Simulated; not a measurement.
# Geometry relaxation, with input and output: Ga

- system: Ga (2 atoms in the cell)
- method: DFT PBE, scalar-relativistic, plane waves, PAW, no spin polarisation

The structure derives from an entry of the Crystallography Open Database. It belongs to a series of runs on one base structure; here: 2 of 2 Li taken out, relaxed. Figures and captions count atoms from 1; the log counts them from 0 in places.

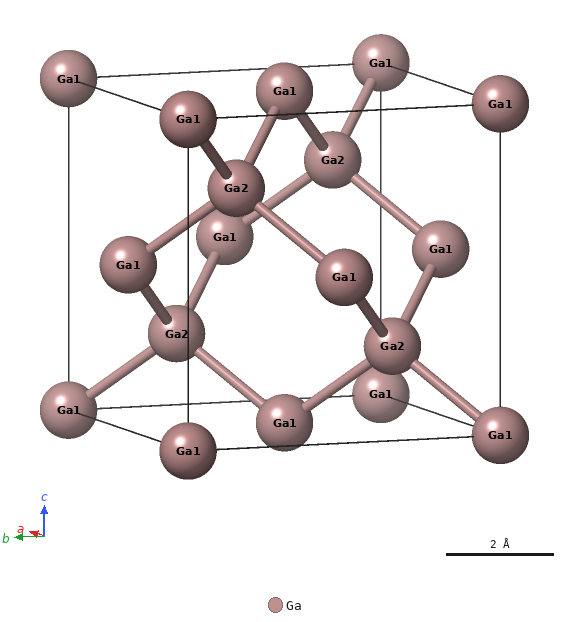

**Figure 1.** The structure as given in the input (ball-and-stick view of the cell 4 times as large as that of the calculation, set on its symmetry axes, seen at an oblique angle; atoms are numbered from 1 in the order of the input).

Input
```yaml
crystal:
  lattice:
    - [0.0, 3.1266992587, 3.1266992587]
    - [3.1266992587, 0.0, 3.1266992587]
    - [3.1266992587, 3.1266992587, 0.0]
  atoms:
    - { symbol: Ga, position: [0.0, 0.0, 0.0] }
    - { symbol: Ga, position: [0.25, 0.25, 0.25] }
basis:
  ecutwfc: 420
kpoints:
  mp_grid: { grid: [6, 6, 6] }
hamiltonian:
  xc: pbe
scf:
  occupations: { method: gaussian, width: 0.1 }
output:
  forces: true
  stress: true
  eigenvalues: true
relax:
  adjacent_minimum: "off"
  f_tol: 0.0325
  max_steps: 70
  cell: { stress_tol: 0.24 }
```

Launched with:
```bash
dft run input.yaml --threads 2 --pin off --max-ram 5120MiB --backend cpu --events-out ev --progress --plain --runs-dir out
```

What the program printed
```
Engine: dft, aarch64-unknown-linux-gnu
Pseudopotentials: kind: paw
Pseudopotential: Ga, paw, valence charge 13, recommended cutoff 420 eV (normal), Ga.paw
Functional definition: PBE
  parameter kappa = 0.804
  parameter beta = 0.06672455060314922
  exchange = pbe_x(kappa = kappa, mu = beta*pi^2/3)
  correlation = pbe_c(beta = beta)
Crystal: 2 atoms, lattice volume = 61.135 Å³
Basis set: ecut = 420 eV, 1243 PW (Γ), exchange–correlation on 60×60×60 points (8 copies of the dense FFT grid, shifted against one another)
Bands: 17, of which v1, the nominal top of the filled ones, is band 13 counted from 1 (12 counted from 0)
Symmetry: 48 space group operations
Space group: Fd-3m (ITA 227), of the structure as read, at distance tolerance 3.9e-5 Å
k-points: 16 of 216
Non-local potential: Ga, projectors of the file, l = 0: 2, l = 1: 2, l = 2: 3, l = 3: 1
PAW form: soft (Blöchl's): semilocal exchange-correlation on the pseudo side does not see the compensation charge
PAW one-centre angular grid: Ga, 590 points (default); XC on 64 Gauss nodes
Initial density: superposition of atomic densities (neutral atoms: chi_scale 0, normalization atom), corrected by the library's trained network
Initial wavefunctions: pseudopotential atomic-orbital guess
Functional: x = pbe(κ = 0.804, μ = 0.2195149727645171), c = pbe(β = 0.06672455060314922)
SCF iter   1: F=—  HF=-7565.320459 eV  |F-HF|=—  |Δ(HF+E_count)|=         —  Δρ=1.51e-3  dr2=1.22e-3  ethr=1.77e-3  ⟨swp⟩=5.2  Hψ=1277  notcnv=0
preconditioner: auto → LDOS  [insulator: Δε(μ)=0.132 eV  Ē_g=15.921 eV  σ=0.100 eV  W_gap=0.57  n_scr=14 (ndim 8)  ℏωp=24.2 eV  f_vac=0.100  D(μ)=1.72/eV (n_scr^D=14)  ε∞_Penn≈3.3  β→1.0]
SCF iter   2: F=—  HF=-7565.321822 eV  |F-HF|=—  |Δ(HF+E_count)|=   1.36e-3  Δρ=2.12e-3  dr2=1.52e-3  ethr=4.69e-6  ⟨swp⟩=2.1  Hψ=616  notcnv=0
SCF iter   3: F=—  HF=-7565.320518 eV  |F-HF|=—  |Δ(HF+E_count)|=   1.30e-3  Δρ=1.91e-4  dr2=2.38e-5  ethr=4.69e-6  ⟨swp⟩=2.0  Hψ=472  notcnv=0
SCF iter   4: F=—  HF=-7565.320511 eV  |F-HF|=—  |Δ(HF+E_count)|=   6.98e-6  Δρ=5.88e-5  dr2=3.18e-6  ethr=9.15e-8  ⟨swp⟩=2.0  Hψ=472  notcnv=0  defer=1
SCF iter   5: F=—  HF=-7565.320513 eV  |F-HF|=—  |Δ(HF+E_count)|=   2.19e-6  Δρ=1.70e-5  dr2=3.29e-7  ethr=1.22e-8  ⟨swp⟩=2.0  Hψ=312  notcnv=0  defer=1
SCF iter   6: F=-7565.320513 eV  HF=-7565.320513 eV  |F-HF|=2.40e-9  |Δ(HF+E_count)|=   1.30e-7  Δρ=2.93e-6  dr2=4.14e-9  ethr=3.85e-10  ⟨swp⟩=5.6  Hψ=1268  notcnv=0
SCF 1 converged in 6 iterations: F = -7565.320513 eV  dr2 = 4.14e-9
  greatest PAW one-centre occupation: 0.995 electrons in one spin orbital (limit 2), on the Ga atom at site 1 (counted from 0), in its partial waves of l = 2
relax step   1: F+E_penalty+E_count = -7565.32051332 eV  Δ(F+E_penalty+E_count) = +0.000e0 eV  max|allowed force component| = 1.388e-17 eV/Å  Δτ_max = 0.0000 Å  P = -3.809 GPa  Ω = 61.135 Å³  (6 SCF iters, dr2 threshold 1.00e-7 eV, accepted)
Crystal: 2 atoms, lattice volume = 54.036 Å³
Basis set: ecut = 420 eV, 1067 PW (Γ), exchange–correlation on 60×60×60 points (8 copies of the dense FFT grid, shifted against one another)
Initial density: handed on by an earlier stage of this run
Initial wavefunctions: those handed on with the density
iter 1 solved again at ethr=1.25e-5 eV; its pass at ethr=3.10e-3 eV (dr2=3.26e-3 eV) is discarded
SCF iter   1: F=—  HF=-7565.443676 eV  |F-HF|=—  |Δ(HF+E_count)|=         —  Δρ=2.74e-3  dr2=3.40e-3  ethr=1.25e-5  ⟨swp⟩=1.9  Hψ=1674  notcnv=0
preconditioner: auto → LDOS  [insulator: Δε(μ)=0.143 eV  Ē_g=16.233 eV  σ=0.100 eV  W_gap=0.61  n_scr=14 (ndim 8)  ℏωp=25.8 eV  f_vac=0.033  D(μ)=1.60/eV (n_scr^D=14)  ε∞_Penn≈3.5  β→1.0]
SCF iter   2: F=—  HF=-7565.444646 eV  |F-HF|=—  |Δ(HF+E_count)|=   9.70e-4  Δρ=1.99e-3  dr2=1.42e-3  ethr=1.25e-5  ⟨swp⟩=2.0  Hψ=476  notcnv=0
SCF iter   3: F=—  HF=-7565.443737 eV  |F-HF|=—  |Δ(HF+E_count)|=   9.09e-4  Δρ=7.42e-4  dr2=2.12e-4  ethr=5.47e-6  ⟨swp⟩=2.0  Hψ=486  notcnv=0
SCF iter   4: F=—  HF=-7565.443608 eV  |F-HF|=—  |Δ(HF+E_count)|=   1.28e-4  Δρ=2.09e-4  dr2=2.74e-5  ethr=8.17e-7  ⟨swp⟩=2.0  Hψ=430  notcnv=0
SCF iter   5: F=—  HF=-7565.443622 eV  |F-HF|=—  |Δ(HF+E_count)|=   1.39e-5  Δρ=4.09e-5  dr2=1.36e-6  ethr=1.05e-7  ⟨swp⟩=2.0  Hψ=474  notcnv=0
SCF iter   6: F=-7565.443623 eV  HF=-7565.443623 eV  |F-HF|=1.88e-9  |Δ(HF+E_count)|=   5.29e-7  Δρ=4.56e-6  dr2=1.34e-8  ethr=7.69e-10  ⟨swp⟩=5.2  Hψ=1287  notcnv=0
SCF 2 converged in 6 iterations: F = -7565.443623 eV  dr2 = 1.34e-8
  greatest PAW one-centre occupation: 0.994 electrons in one spin orbital (limit 2), on the Ga atom at site 1 (counted from 0), in its partial waves of l = 2
relax step   2: F+E_penalty+E_count = -7565.44362285 eV  Δ(F+E_penalty+E_count) = -1.231e-1 eV  max|allowed force component| = 1.781e-16 eV/Å  Δτ_max = 0.0000 Å  P = -1.340 GPa  Ω = 54.036 Å³  energy of the carried Pulay correction = +1.205e-3 eV  (6 SCF iters, dr2 threshold 2.00e-7 eV, accepted)
Crystal: 2 atoms, lattice volume = 50.837 Å³
Basis set: ecut = 420 eV, 965 PW (Γ), exchange–correlation on 60×60×60 points (8 copies of the dense FFT grid, shifted against one another)
iter 1 solved again at ethr=4.58e-6 eV; its pass at ethr=3.10e-3 eV (dr2=1.19e-3 eV) is discarded
SCF iter   1: F=—  HF=-7565.455830 eV  |F-HF|=—  |Δ(HF+E_count)|=         —  Δρ=1.73e-3  dr2=1.24e-3  ethr=4.58e-6  ⟨swp⟩=1.9  Hψ=1620  notcnv=0
preconditioner: auto → LDOS  [metal: Δε(μ)=0.149 eV  Ē_g=16.468 eV  σ=0.100 eV  W_gap=0.49  n_scr=14 (ndim 8)  ℏωp=26.6 eV  f_vac=0.027  D(μ)=1.87/eV (n_scr^D=14)  β→1.0]
SCF iter   2: F=—  HF=-7565.456152 eV  |F-HF|=—  |Δ(HF+E_count)|=   3.22e-4  Δρ=1.40e-3  dr2=5.90e-4  ethr=4.58e-6  ⟨swp⟩=2.0  Hψ=478  notcnv=0
SCF iter   3: F=—  HF=-7565.455708 eV  |F-HF|=—  |Δ(HF+E_count)|=   4.44e-4  Δρ=3.44e-4  dr2=4.58e-5  ethr=2.27e-6  ⟨swp⟩=2.0  Hψ=478  notcnv=0
SCF iter   4: F=—  HF=-7565.455689 eV  |F-HF|=—  |Δ(HF+E_count)|=   1.89e-5  Δρ=7.32e-5  dr2=3.47e-6  ethr=1.76e-7  ⟨swp⟩=2.0  Hψ=483  notcnv=0
SCF iter   5: F=—  HF=-7565.455692 eV  |F-HF|=—  |Δ(HF+E_count)|=   2.43e-6  Δρ=1.67e-5  dr2=2.65e-7  ethr=1.33e-8  ⟨swp⟩=2.0  Hψ=474  notcnv=0
SCF iter   6: F=-7565.455692 eV  HF=-7565.455692 eV  |F-HF|=7.13e-10  |Δ(HF+E_count)|=   1.52e-7  Δρ=1.43e-6  dr2=1.56e-9  ethr=7.69e-10  ⟨swp⟩=5.1  Hψ=1174  notcnv=0
SCF 3 converged in 6 iterations: F = -7565.455692 eV  dr2 = 1.56e-9
relax step   3: F+E_penalty+E_count = -7565.45569173 eV  Δ(F+E_penalty+E_count) = -1.207e-2 eV  max|allowed force component| = 1.758e-16 eV/Å  Δτ_max = 0.0000 Å  P = +0.154 GPa  Ω = 50.837 Å³  energy of the carried Pulay correction = +1.798e-3 eV  (6 SCF iters, dr2 threshold 2.00e-7 eV, accepted)
Initial wavefunctions: pseudopotential atomic-orbital guess (no wavefunctions were taken with the density)
iter 1 solved again at ethr=1.92e-7 eV; its pass at ethr=3.10e-3 eV (dr2=4.99e-5 eV) is discarded
SCF iter   1: F=—  HF=-7565.453782 eV  |F-HF|=—  |Δ(HF+E_count)|=         —  Δρ=2.03e-4  dr2=7.77e-6  ethr=1.92e-7  ⟨swp⟩=2.2  Hψ=1859  notcnv=0
preconditioner: auto → LDOS  [insulator: Δε(μ)=0.152 eV  Ē_g=16.509 eV  σ=0.100 eV  W_gap=0.50  n_scr=14 (ndim 8)  ℏωp=26.6 eV  f_vac=0.034  D(μ)=1.87/eV (n_scr^D=14)  ε∞_Penn≈3.6  β→1.0]
SCF iter   2: F=—  HF=-7565.453791 eV  |F-HF|=—  |Δ(HF+E_count)|=   9.24e-6  Δρ=1.82e-4  dr2=8.28e-6  ethr=2.99e-8  ⟨swp⟩=2.0  Hψ=478  notcnv=0
SCF iter   3: F=—  HF=-7565.453794 eV  |F-HF|=—  |Δ(HF+E_count)|=   2.47e-6  Δρ=1.04e-4  dr2=3.23e-6  ethr=2.99e-8  ⟨swp⟩=2.0  Hψ=478  notcnv=0
SCF iter   4: F=—  HF=-7565.453795 eV  |F-HF|=—  |Δ(HF+E_count)|=   1.28e-6  Δρ=3.32e-5  dr2=3.39e-7  ethr=1.24e-8  ⟨swp⟩=2.0  Hψ=432  notcnv=0
SCF iter   5: F=—  HF=-7565.453777 eV  |F-HF|=—  |Δ(HF+E_count)|=   1.77e-5  Δρ=5.37e-6  dr2=8.74e-9  ethr=1.30e-9  ⟨swp⟩=2.0  Hψ=476  notcnv=0
SCF iter   6: F=-7565.453777 eV  HF=-7565.453777 eV  |F-HF|=2.14e-10  |Δ(HF+E_count)|=   1.14e-8  Δρ=4.89e-7  dr2=8.11e-11  ethr=1.77e-12  ⟨swp⟩=3.0  Hψ=1211  notcnv=0
SCF 4 converged in 6 iterations: F = -7565.453777 eV  dr2 = 8.11e-11
relax step   4: F+E_penalty+E_count = -7565.45377737 eV  Δ(F+E_penalty+E_count) = +1.914e-3 eV  max|allowed force component| = 1.434e-16 eV/Å  Δτ_max = 0.0000 Å  P = +0.149 GPa  Ω = 50.837 Å³  stress off target by 1.49e-1 GPa  SCF on the basis re-selected at this cell (its energy is not comparable with the rows above)  (6 SCF iters)
```

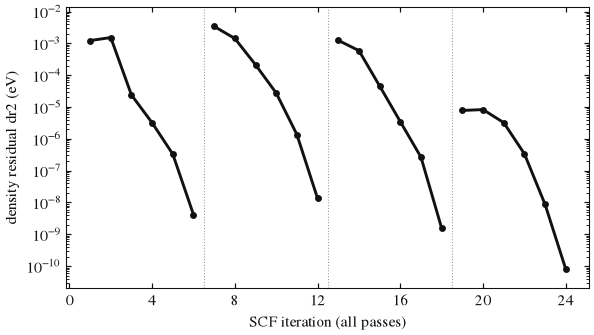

**Figure 2.** Convergence of the self-consistent field: density residual dr2 against the SCF iteration. The dotted lines part the SCF passes of the relaxation: geometry steps, rejected trials and re-solves on a re-selected basis. The passes take 6, 6, 6 and 6 iterations.

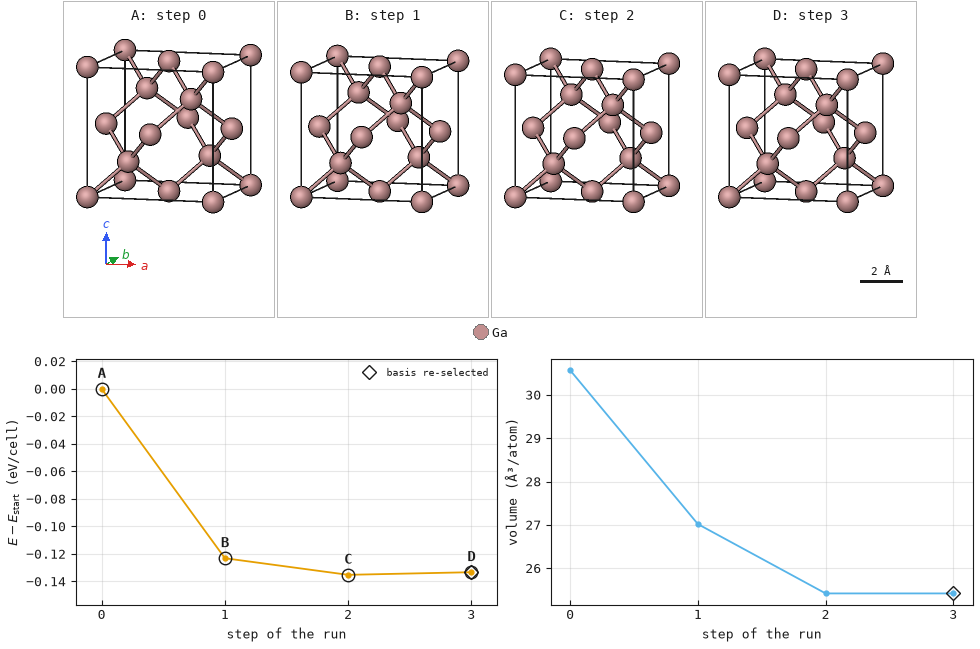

**Figure 3.** Frames of the relaxation (ball-and-stick view of the cell 4 times as large as that of the calculation, set on its symmetry axes, seen slightly off an axis) above the curves, on which the letters mark them (the first geometry is step 0 here and step 1 in the log).

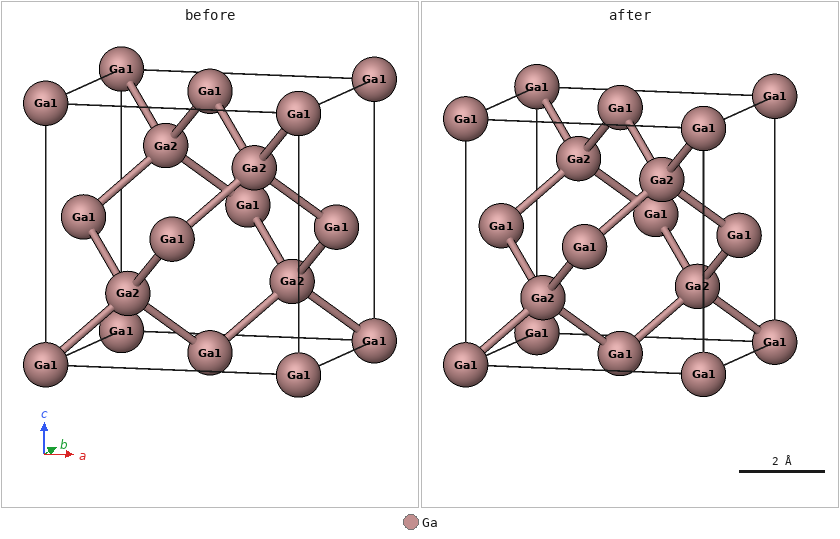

**Figure 4.** Before (left) and after (right) the relaxation, at one scale (ball-and-stick view of the cell 4 times as large as that of the calculation, set on its symmetry axes, seen slightly off an axis). No atom moves by more than 0.005 Å relative to the cell. Cell: a = b = c 6.253 → 5.880 Å (−6.0 %). Volume −16.8 %. Among the contacts that change: Ga1–Ga2 2.708 → 2.546 Å. The space group stays Fd-3m (No. 227). Over 2 geometry steps the energy falls by 0.135 eV per cell of the calculation. All forces vanish by symmetry, so only the cell relaxes. The pressure goes from −3.81 to 0.15 GPa. A last SCF at the same geometry on a re-selected plane-wave basis shifts the energy by +1.9 meV per cell of the calculation. (Atoms are counted from 1 in the order of the input.)

```
basis re-selected at this cell: Δ(F+E_penalty+E_count) = +1.914e-3 eV, ΔP = -0.004 GPa vs the last step (what re-selecting the basis moved, of the pressure what is left beyond the Pulay correction that the steps carried, after the strain that the cell walked since its last selection, with what the two solves' SCF thresholds leave and, on support functions, any second-order correction that the steps lacked; it is no measure of the basis error at this ecutwfc). This SCF's stress stands 1.49e-1 GPa from its target on what of the cell is left free (relax.cell.stress_tol is 2.40e-1 GPa) and its largest allowed force component is 1.43e-16 eV/Å (relax.f_tol is 3.25e-2 eV/Å): within both
SCF converged after 6 iterations
Free energy (F): -7565.453777 eV
Harris-Foulkes:  -7565.453777 eV  (|F-HF|=2.14e-10)
Internal energy: -7565.444411 eV  (E = F + TS)
E sigma→0 (E₀):  -7565.449094 eV
Entropy (-TS):   -0.009367 eV (-4.683 meV/atom)
Fermi energy:    5.662391 eV
--- Per-component energies (eV) ---
  E_band       = -166.386313
  E_kinetic    = 228.746637
  E_local      = -4286.724246  (includes V_loc(G=0)·N_el)
  E_nonlocal   = 843.235110
  E_hartree    = 1986.434202
  E_xc         = -137.896321
  E_vxc        = -115.101465  (∫ρ·V_xc dr)
  E_paw        = -3970.000850  (= ΣΔE_a)
  E_vpaw       = -809.409761  (= ΣTr[D̂ρ^β])
  E_aug_tail   = -0.000204  (compensation charges beyond the density's cutoff)
  E_ewald      = -2229.238740
  E_smearing   = -0.009367  (= −TS)
  E_closure    = 0.000000  (closes the sum)
  Σ components = -7565.453777   (vs F -7565.453777, Δ=0.00e0)
--- Forces (eV/Å), atoms counted from 1 ---
  atom   1  Ga    -0.00000000    -0.00000000    -0.00000000
  atom   2  Ga     0.00000000     0.00000000     0.00000000
  max |Σ_I F_I| component: 6.48e-17 eV/Å
--- Stress (GPa, compression-positive) ---
        0.149374       0.000000       0.000000
        0.000000       0.149374       0.000000
        0.000000       0.000000       0.149374
  P = ⅓ Tr σ = 0.1494 GPa (1.494 kbar)
--- Band table (eV; the first three rows and the last of 16) ---
  k-point 0: bands = ["-9.0569", "-9.0569", "-9.0569", "-9.0165", "-9.0165", "-8.7118", "-8.7118", "-8.7118", "-8.6605", "-8.6605", "-3.6368", "8.3998", "8.3998", "8.3998", "9.0503", "10.4380", "10.4380"]
  k-point 1: bands = ["-9.0760", "-9.0760", "-9.0521", "-8.9875", "-8.9875", "-8.7264", "-8.7264", "-8.7214", "-8.6497", "-8.6497", "-3.3063", "5.5140", "7.8322", "7.8322", "9.3123", "11.1457", "11.1457"]
  k-point 2: bands = ["-9.0871", "-9.0871", "-9.0425", "-8.9614", "-8.9614", "-8.7412", "-8.7383", "-8.7383", "-8.6401", "-8.6401", "-2.3718", "2.6236", "7.1799", "7.1799", "8.7405", "11.5197", "11.5197"]
  k-point 15: bands = ["-9.1183", "-9.1183", "-8.9560", "-8.9560", "-8.8421", "-8.8421", "-8.7910", "-8.7910", "-8.6012", "-8.6012", "0.2796", "0.2796", "4.4426", "4.4426", "10.4286", "10.4286", "14.2162"]
--- Relaxed structure (3 steps of the walk, 3 accepted, 1 SCFs on fresh bases) ---
  F+E_penalty+E_count = -7565.45377737 eV   max|allowed force component| = 1.434e-16 eV/Å   (the final SCF, on the basis selected at the relaxed cell)
  cell:  # Å, volume = 50.8368 Å³
    - [1.528611609868677e-33, 2.9402389125010373, 2.9402389125010373]
    - [2.9402389125010373, 6.464753266736279e-34, 2.9402389125010373]
    - [2.9402389125010373, 2.9402389125010373, 3.4075300469989263e-34]
  atoms:
    - { symbol: Ga, position: [1.8350553788275787e-34, -3.554617761784891e-34, -2.810329566176502e-34] }
    - { symbol: Ga, position: [0.25, 0.25, 0.25] }
```

Trajectory as extended XYZ (Å, eV, eV/Å), 4 frames, from step=1 to step=4
```
2
Lattice="0.0000 3.1267 3.1267 3.1267 0.0000 3.1267 3.1267 3.1267 0.0000" Properties=species:S:1:pos:R:3:forces:R:3 step=1 energy=-7565.32051 pressure_GPa=-3.81
Ga    0.0000    0.0000    0.0000    0.0000   0.0000   0.0000
Ga    1.5634    1.5634    1.5634    0.0000   0.0000   0.0000
2
Lattice="0.0000 3.0007 3.0007 3.0007 0.0000 3.0007 3.0007 3.0007 0.0000" Properties=species:S:1:pos:R:3:forces:R:3 step=2 energy=-7565.44362 pressure_GPa=-1.34
Ga    0.0000    0.0000    0.0000    0.0000   0.0000   0.0000
Ga    1.5003    1.5003    1.5003    0.0000   0.0000   0.0000
2
Lattice="0.0000 2.9402 2.9402 2.9402 0.0000 2.9402 2.9402 2.9402 0.0000" Properties=species:S:1:pos:R:3:forces:R:3 step=3 energy=-7565.45569 pressure_GPa=0.15
Ga    0.0000    0.0000    0.0000    0.0000   0.0000   0.0000
Ga    1.4701    1.4701    1.4701    0.0000   0.0000   0.0000
2
Lattice="0.0000 2.9402 2.9402 2.9402 0.0000 2.9402 2.9402 2.9402 0.0000" Properties=species:S:1:pos:R:3:forces:R:3 step=4 energy=-7565.45378 pressure_GPa=0.15
Ga    0.0000    0.0000    0.0000    0.0000   0.0000   0.0000
Ga    1.4701    1.4701    1.4701    0.0000   0.0000   0.0000
```

Summary

| quantity | value |
| --- | --- |
| outcome | converged |
| space group (tolerance 0.01 Å) | Fd-3m (227) |
| electrons treated | 26 |
| free energy | −7565.4538 eV |
| Fermi energy | 5.662 eV |
| gap on the k-point mesh | none (metallic) |
| pressure | 0.15 GPa |
| final volume | 50.84 Å³ |
| largest force (length of the vector) at the end | under 0.001 eV/Å |
| final cell | a = 4.158 Å, b = 4.158 Å, c = 4.158 Å, α = 60.00°, β = 60.00°, γ = 60.00° |
| hardware | 2 threads of Arm Neoverse V1, 24 GiB of memory available, shared host |
| wall time | 2.8 s (CPU time 5.2 s) |
| peak memory | 0.31 GiB |
